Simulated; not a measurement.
## Run report: AlNi, single-point calculation

AlNi (6 atoms in the cell), computed with DFT, PBEsol, plane waves, PAW, spin-polarised.

The structure derives from a Materials Project entry. Figures and captions count atoms from 1; the log counts them from 0 in places.

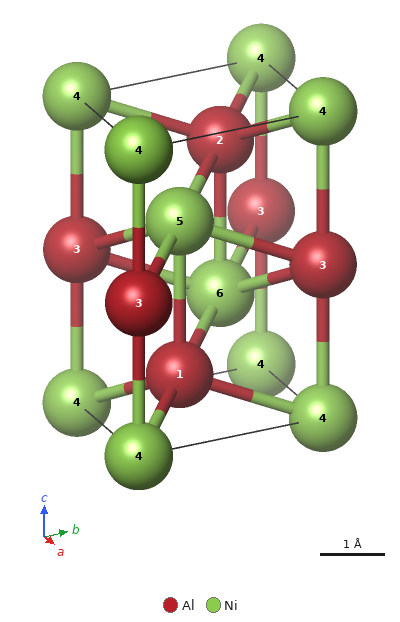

**Figure 1.** The input geometry (ball-and-stick view of the cell of the calculation, seen slightly off an axis; atoms are numbered from 1 in the order of the input). Near neighbours in the crystal (not all of them lie inside the picture): Al has 8 Ni at 2.48 Å; Ni has 8 Al at 2.48 Å.

The input
```yaml
crystal:
  lattice:
    - [0.0, -2.862351185, 2.862351185]
    - [-2.862351185, 2.862351185, 0.0]
    - [-2.862351185, -2.862351185, -2.862351185]
  atoms:
    - { symbol: Al, position: [0.6666666667, 0.3333333333, 0.1666666667] }
    - { symbol: Al, position: [0.3333333333, 0.6666666667, 0.8333333333] }
    - { symbol: Al, position: [0.0, 0.0, 0.5] }
    - { symbol: Ni, position: [0.0, 1.0, 0.0], spin: 2.0 }
    - { symbol: Ni, position: [0.6666666667, 0.3333333333, 0.6666666667], spin: 2.0 }
    - { symbol: Ni, position: [0.3333333333, 0.6666666667, 0.3333333333], spin: 2.0 }
basis:
  ecutwfc: 420
kpoints:
  mp_grid: { grid: [12, 12, 8], shift: [0.5, 0.5, 0.5] }
hamiltonian:
  xc: pbesol
scf:
  occupations: { method: gaussian, width: 0.1 }
output:
  forces: true
  eigenvalues: true
  stress: true
magnetization:
  spin_polarized: true
```

Run as:
```bash
dft run input.yaml --threads 1 --pin off --max-ram 2560MiB --backend cpu --events-out ev --progress --plain --runs-dir out
```

Log
```
Warning: crystal.symmetry: narrowed to the stabiliser of the k-point mesh — unitary ops 36 → 12; excluded 24 operations that carry a point of the 12×12×8 mesh (shift [0.5, 0.5, 0.5]) off the mesh (the run samples exactly the mesh kpoints.mp_grid names, as under crystal.symmetry.detect: false, and its converged state has the mesh's symmetry, not the crystal's; ε∞, the Born charges and the force constants of a linear response (`dielectric:` by the response, `phonons.method: dfpt`) are averaged over those of the crystal's operations that the state keeps within a tolerance, where `mesh_tensors`, `unaveraged_element` or `gamma_mean_max_change_ev_ang2` stands beside them; a row that `dielectric.field_direction` solves alone is averaged likewise, with nothing beside; a Γ-centred mesh of equal divisions is mapped onto itself by every operation and keeps the whole group, as does a half-shifted one under kpoints.further_shifts: images)
Engine: dft, x86_64-unknown-linux-gnu
Pseudopotentials: kind: paw
Pseudopotential: Al, paw, valence charge 3, recommended cutoff 420 eV (normal), Al.paw
Pseudopotential: Ni, paw, valence charge 18, recommended cutoff 420 eV (normal), Ni.paw
Functional definition: PBEsol
  exchange = pbesol_x
  correlation = pbesol_c
Crystal: 6 atoms, lattice volume = 70.354 Å³
Basis set: ecut = 420 eV, 1385 PW (Γ), exchange–correlation on 60×60×72 points (8 copies of the dense FFT grid, shifted against one another)
Bands: 42, of which v1, the nominal top of the filled ones, is band 32 counted from 1 (31 counted from 0)
Symmetry: 12 space group operations
k-points: 312 of 1152
Non-local potential: Al, projectors of the file, l = 0: 2, l = 1: 2, l = 2: 1
Non-local potential: Ni, projectors of the file, l = 0: 3, l = 1: 2, l = 2: 3, l = 3: 1
PAW form: soft (Blöchl's): semilocal exchange-correlation on the pseudo side does not see the compensation charge
PAW frozen core: Al, regenerated for the run's functional, and the local potential with it (the file was generated under x = pbe(κ = 0.804, μ = 0.2195149727645171), c = pbe(β = 0.06672455060314922))
PAW frozen core: Ni, regenerated for the run's functional, and the local potential with it (the file was generated under x = pbe(κ = 0.804, μ = 0.2195149727645171), c = pbe(β = 0.06672455060314922))
PAW one-centre angular grid: Al, 110 points (default); XC on 64 Gauss nodes
PAW one-centre angular grid: Ni, 590 points (default); XC on 64 Gauss nodes
Initial density: superposition of atomic densities (chi_scale 0.1, normalization cell)
Starting moments: Σ|m| = 6 μB on 3 of 6 sites
Initial wavefunctions: pseudopotential atomic-orbital guess
Functional: x = pbesol(κ = 0.804, μ = 0.12345679012345678), c = pbesol(β = 0.046)
SCF iter   1: F=—  HF=-18989.865132 eV  |F-HF|=—  |Δ(HF+E_count)|=         —  Δρ=1.78e-1 (↑1.78e-1 ↓1.17e-1)  dr2=2.30e0  dr2_m=1.38e1  M=1.171 μB ∫|m|=1.476 μB  β_m=0.30  ethr=3.10e-3  ⟨swp⟩=8.5  Hψ=116678  notcnv=0  defer=31
Mixer restart at iter 1: flushing history
preconditioner: auto → Kerker (q_TF=auto, 2.679 Å⁻¹)  [metal: Δε(μ)=0.001 eV  Ē_g=7.957 eV  σ=0.100 eV  W_gap=0.00  n_scr=22 (ndim 8)  ℏωp=27.6 eV  f_vac=0.000  D(μ)=5.08/eV (n_scr^D=58)]
spin=Collinear: Kerker preconditioning applied to the charge; magnetization (m = ρ↑ − ρ↓) channel mixes plain (no charge-response kernel on spin).
SCF iter   2: F=—  HF=-18988.931492 eV  |F-HF|=—  |Δ(HF+E_count)|=   9.34e-1  Δρ=1.42e-1 (↑1.06e-1 ↓1.42e-1)  dr2=1.26e0  dr2_m=9.79e0  M=0.638 μB ∫|m|=0.872 μB  β_m=0.65  ethr=3.10e-3  ⟨swp⟩=2.1  Hψ=43701  notcnv=0  defer=2383
SCF iter   3: F=—  HF=-18992.363903 eV  |F-HF|=—  |Δ(HF+E_count)|=    3.43e0  Δρ=6.56e-2 (↑6.56e-2 ↓4.88e-2)  dr2=3.63e-1  dr2_m=2.04e0  M=0.214 μB ∫|m|=0.369 μB  β_m=0.82  ethr=2.00e-3  ⟨swp⟩=2.8  Hψ=51804  notcnv=0  defer=2363
SCF iter   4: F=—  HF=-18992.876822 eV  |F-HF|=—  |Δ(HF+E_count)|=   5.13e-1  Δρ=3.23e-2 (↑3.23e-2 ↓1.65e-2)  dr2=1.32e0  dr2_m=4.46e-2  M=-0.029 μB ∫|m|=0.029 μB  β_m=0.76  ethr=5.75e-4  ⟨swp⟩=2.2  Hψ=49878  notcnv=0  defer=2383
SCF iter   5: F=—  HF=-18992.608668 eV  |F-HF|=—  |Δ(HF+E_count)|=   2.68e-1  Δρ=6.04e-3 (↑3.75e-3 ↓6.04e-3)  dr2=3.47e-2  dr2_m=1.18e-2  M=0.012 μB ∫|m|=0.035 μB  β_m=0.88  ethr=5.75e-4  ⟨swp⟩=2.0  Hψ=40542  notcnv=0  defer=2362
SCF iter   6: F=—  HF=-18992.595819 eV  |F-HF|=—  |Δ(HF+E_count)|=   1.28e-2  Δρ=6.24e-3 (↑2.35e-3 ↓6.24e-3)  dr2=3.14e-2  dr2_m=2.77e-3  M=-0.009 μB ∫|m|=0.014 μB  β_m=0.94  ethr=5.51e-5  ⟨swp⟩=2.0  Hψ=45948  notcnv=0  defer=2334
SCF iter   7: F=—  HF=-18992.597542 eV  |F-HF|=—  |Δ(HF+E_count)|=   1.72e-3  Δρ=3.27e-3 (↑4.49e-4 ↓3.27e-3)  dr2=4.90e-3  dr2_m=1.66e-3  M=-0.007 μB ∫|m|=0.013 μB  β_m=0.97  ethr=4.99e-5  ⟨swp⟩=2.0  Hψ=29519  notcnv=0  defer=2328
SCF iter   8: F=—  HF=-18992.597871 eV  |F-HF|=—  |Δ(HF+E_count)|=   3.30e-4  Δρ=8.93e-4 (↑3.12e-4 ↓8.93e-4)  dr2=1.60e-4  dr2_m=2.28e-4  M=-0.002 μB ∫|m|=0.004 μB  β_m=0.99  ethr=7.77e-6  ⟨swp⟩=2.1  Hψ=34790  notcnv=0  defer=2302
SCF iter   9: F=—  HF=-18992.597878 eV  |F-HF|=—  |Δ(HF+E_count)|=   7.01e-6  Δρ=1.28e-4 (↑1.28e-4 ↓1.53e-5)  dr2=9.59e-6  dr2_m=2.68e-6  M=-0.000 μB ∫|m|=0.001 μB  β_m=0.99  ethr=2.55e-7  ⟨swp⟩=2.0  Hψ=34867  notcnv=0  defer=2302
SCF iter  10: F=—  HF=-18992.597904 eV  |F-HF|=—  |Δ(HF+E_count)|=   2.55e-5  Δρ=2.27e-5 (↑2.27e-5 ↓4.68e-6)  dr2=3.71e-7  dr2_m=5.85e-8  M=-0.000 μB ∫|m|=0.000 μB  β_m=1.00  ethr=1.52e-8  ⟨swp⟩=1.5  Hψ=29437  notcnv=0  defer=2302
SCF iter  11: F=—  HF=-18992.597904 eV  |F-HF|=—  |Δ(HF+E_count)|=   7.95e-8  Δρ=3.31e-6 (↑2.34e-6 ↓3.31e-6)  dr2=1.82e-8  dr2_m=1.66e-10  M=-0.000 μB ∫|m|=0.000 μB  β_m=0.92  ethr=5.89e-10  ⟨swp⟩=2.1  Hψ=34170  notcnv=0  defer=2302
SCF iter  12: F=-18992.597904 eV  HF=-18992.597904 eV  |F-HF|=4.12e-9  |Δ(HF+E_count)|=   2.06e-9  Δρ=1.53e-6 (↑1.38e-6 ↓1.53e-6)  dr2=4.58e-9  dr2_m=4.12e-12  M=-0.000 μB ∫|m|=0.000 μB  ethr=2.88e-11  ⟨swp⟩=7.4  Hψ=106067  notcnv=0
SCF 1 converged in 12 iterations: F = -18992.597904 eV  dr2 = 4.58e-9
  greatest PAW one-centre occupation: 1.001 electrons in one spin orbital (limit 2), on the Ni atom at site 5 (counted from 0), in its partial waves of l = 1
```

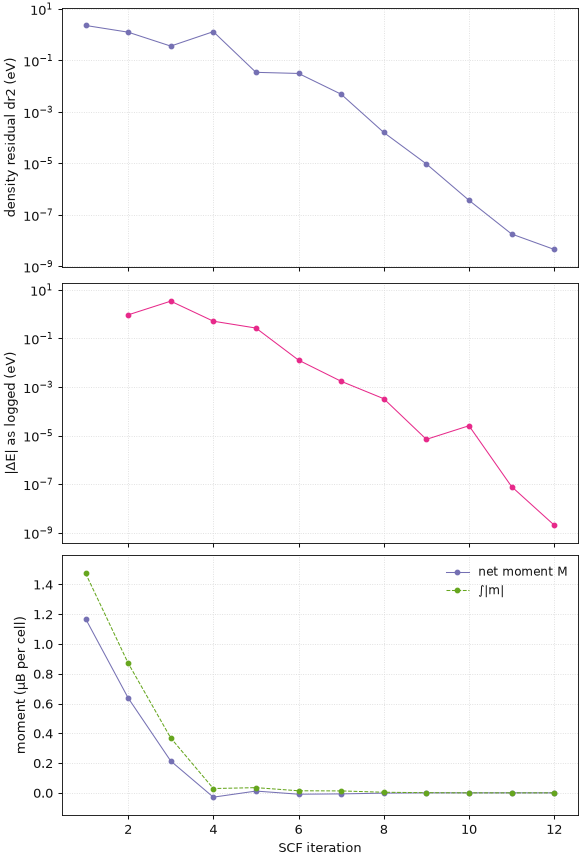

**Figure 2.** Convergence of the self-consistent field: density residual dr2, size of the energy change and magnetic moment against the SCF iteration. The residual comes down, with one marked jump up, by a factor of about 4, at step 4. The net moment goes from 1.2 to 0.0 μB per cell, and ∫|m| falls to zero.

```
WARN: the starting moments were not kept: the SCF closed with an absolute magnetisation of 2.2e-6 μB, where they sum to 6 μB in size (3 sites). That is at most 0.1 of that sum. Measured as dr2_m measures the in/out step, that magnetisation stands 2.7e-12 eV from none, at or under the dr2_threshold of 1.0e-7 eV: it is no larger than a step whose dr2_m would equal this threshold. The system may hold no moment; this SCF shows only that its start led to no more than that. To try another start: raise the starting moments (crystal.atoms[].spin, magnetization.per_species, magnetization.initial_magnetization, or on a non-collinear deck that types none of these the spinor_matrix: blocks that start its atoms; where the total moment is fixed, keep their sum and leave initial_magnetization as it is; typed ones take the place of any that the run laid by itself, positive ones on a crystal's lanthanoids without a Hubbard term where scf.initial_density.shell_occupations: [] is typed) or, if the notice of its spin-set hold's release reads "site moments contracting" or "site moments show no strong build", lengthen the hold (scf.mixing.spin_hold: { on: { confirm: 4 } }). Each may lead to a state that holds a moment. A second SCF, from the converged charge density, with the starting moments and any scf.initial_density.shell_occupations laid on it anew, would have followed, and was not run: the deck does not ask for one (magnetization.retry_lost_moments is false, the default). To let it run, set magnetization.retry_lost_moments: true and run the deck again, where that key's refused combinations let it; where memory then withholds it, that run's warning says so.
SCF converged after 12 iterations
Magnetization: -0.0000 μB (31.5000 up, 31.5000 down)
Absolute magnetization: 0.0000 μB (∫|ρ↑−ρ↓|, with the PAW one-centre terms)
Spin contamination: 0.0000 ħ² per cell (⟨S²⟩ above its minimum at these occupations)
Per-site moments (μB) at R_I (Å): [(-1.7969457125188687e-8, 1.0225333968145278), (-1.7969457123728555e-8, 1.0225333968145276), (-1.796945683486966e-8, 1.0225333968145276), (-4.563862451444701e-7, 1.0225333968145278), (-4.5638624509601167e-7, 1.0225333968145278), (-4.5638624519312966e-7, 1.0225333968145276)]
Free energy (F): -18992.597904 eV
Harris-Foulkes:  -18992.597904 eV  (|F-HF|=4.12e-9)
Internal energy: -18992.586277 eV  (E = F + TS)
E sigma→0 (E₀):  -18992.592091 eV
Entropy (-TS):   -0.011626 eV (-1.938 meV/atom)
Fermi energy:    14.186165 eV
--- Per-component energies (eV) ---
  E_band       = -994.874915
  E_kinetic    = 936.399223
  E_local      = -13257.324640  (includes V_loc(G=0)·N_el)
  E_nonlocal   = 1946.033470
  E_hartree    = 5700.944138
  E_xc         = -377.739694
  E_vxc        = -423.448062  (∫ρ·V_xc dr)
  E_paw        = -6158.325018  (= ΣΔE_a)
  E_vpaw       = -1598.434601  (= ΣTr[D̂ρ^β])
  E_aug_tail   = 0.001171  (compensation charges beyond the density's cutoff)
  E_ewald      = -7783.224212
  E_core_change = 0.649284  (= ΣΔE_core)
  E_smearing   = -0.011626  (= −TS)
  E_closure    = -0.000000  (closes the sum)
  Σ components = -18992.597904   (vs F -18992.597904, Δ=0.00e0)
--- Forces (eV/Å), atoms counted from 1 ---
  atom   1  Al    -0.00000000    -0.00000000     0.00000000
  atom   2  Al     0.00000000     0.00000000     0.00000000
  atom   3  Al     0.00000000     0.00000000     0.00000000
  atom   4  Ni     0.00000000     0.00000000     0.00000000
  atom   5  Ni     0.00000000    -0.00000000    -0.00000000
  atom   6  Ni     0.00000000     0.00000000     0.00000000
  max |Σ_I F_I| component: 1.23e-26 eV/Å
--- Stress (GPa, compression-positive) ---
       -0.039113       0.021972      -0.044781
        0.021972      -0.054543       0.021972
       -0.044781       0.021972      -0.039113
  P = ⅓ Tr σ = -0.0443 GPa (-0.443 kbar)
--- Band table (eV; the first three rows and the last of 624) ---
  k-point 0 ↑: bands = ["-88.8561", "-88.8529", "-88.8524", "-49.4235", "-49.4218", "-49.4208", "-49.4185", "-49.4177", "-49.4150", "-49.4057", "-49.4041", "-49.4036", "2.9765", "7.7726", "8.6961", "10.3620", "10.4682", "10.5496", "10.7067", "10.8464", "10.8662", "11.9324", "12.1598", "12.1886", "12.3605", "12.4545", "12.5778", "12.5803", "12.6120", "12.7555", "15.2317", "15.3354", "16.8151", "16.8843", "18.5767", "18.6972", "18.9536", "19.7041", "19.7805", "20.1480", "21.3259", "21.5071"]
  k-point 1 ↑: bands = ["-88.8559", "-88.8535", "-88.8520", "-49.4247", "-49.4227", "-49.4201", "-49.4195", "-49.4159", "-49.4123", "-49.4070", "-49.4048", "-49.4037", "3.1704", "6.7437", "9.3615", "10.1933", "10.2575", "10.7231", "10.8457", "10.8981", "10.9223", "11.8773", "11.9802", "12.1503", "12.4905", "12.5255", "12.5289", "12.5917", "12.8034", "13.5295", "15.2033", "15.5053", "16.7353", "17.0055", "18.0841", "18.2969", "18.7946", "19.2357", "19.3702", "20.0052", "20.4936", "21.7547"]
  k-point 2 ↑: bands = ["-88.8556", "-88.8541", "-88.8516", "-49.4253", "-49.4240", "-49.4220", "-49.4170", "-49.4132", "-49.4097", "-49.4090", "-49.4062", "-49.4043", "3.5548", "5.7474", "9.7435", "10.0711", "10.1019", "10.8454", "10.8599", "10.9442", "11.0421", "11.9232", "11.9618", "12.1253", "12.3462", "12.4214", "12.5206", "12.8307", "13.0713", "14.7184", "15.3061", "15.7588", "16.5192", "17.2155", "17.2879", "17.9088", "18.5877", "18.9340", "19.0766", "19.7435", "19.7926", "20.5772"]
  k-point 311 ↓: bands = ["-88.8543", "-88.8540", "-88.8530", "-49.4278", "-49.4259", "-49.4249", "-49.4183", "-49.4102", "-49.4088", "-49.4081", "-49.4068", "-49.4008", "5.4190", "6.3448", "8.7981", "9.6103", "10.6377", "10.7249", "11.1353", "11.1385", "11.1524", "11.2935", "11.7125", "11.9192", "12.0219", "12.1548", "12.1844", "12.1854", "12.2435", "12.3385", "13.1640", "14.0193", "15.2698", "15.6741", "16.8068", "18.0677", "19.2422", "19.3380", "20.4811", "23.0537", "24.2720", "24.6778"]
```

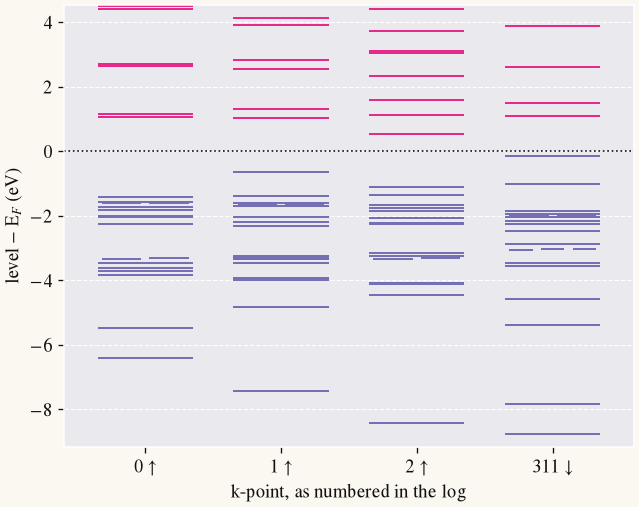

**Figure 3.** Kohn–Sham levels near the Fermi level (dotted) at the few k-points that the log prints; levels within 0.02 eV of each other stand side by side. The system is metallic on the full mesh.

Key numbers

- outcome: converged
- space group (tolerance 0.01 Å): Pm-3m (221)
- electrons treated: 63
- free energy: −18992.5979 eV
- Fermi energy: 14.186 eV
- gap on the k-point mesh: none (metallic)
- net moment of the cell: 0.00 μB
- integrated absolute moment: 0.00 μB
- pressure: −0.04 GPa
- largest force (length of the vector): under 0.001 eV/Å
- hardware: 1 thread of Intel Xeon (Granite Rapids), 128 GiB of memory available, shared host
- wall time: 68 s
- peak memory: 1.4 GiB

Notes

Settings chosen away from the usual ones: kpoints.mp_grid.shift set to [0.5, 0.5, 0.5]. The program warns: some starting moments were not kept; the k-point mesh lowers the symmetry that the run can use.
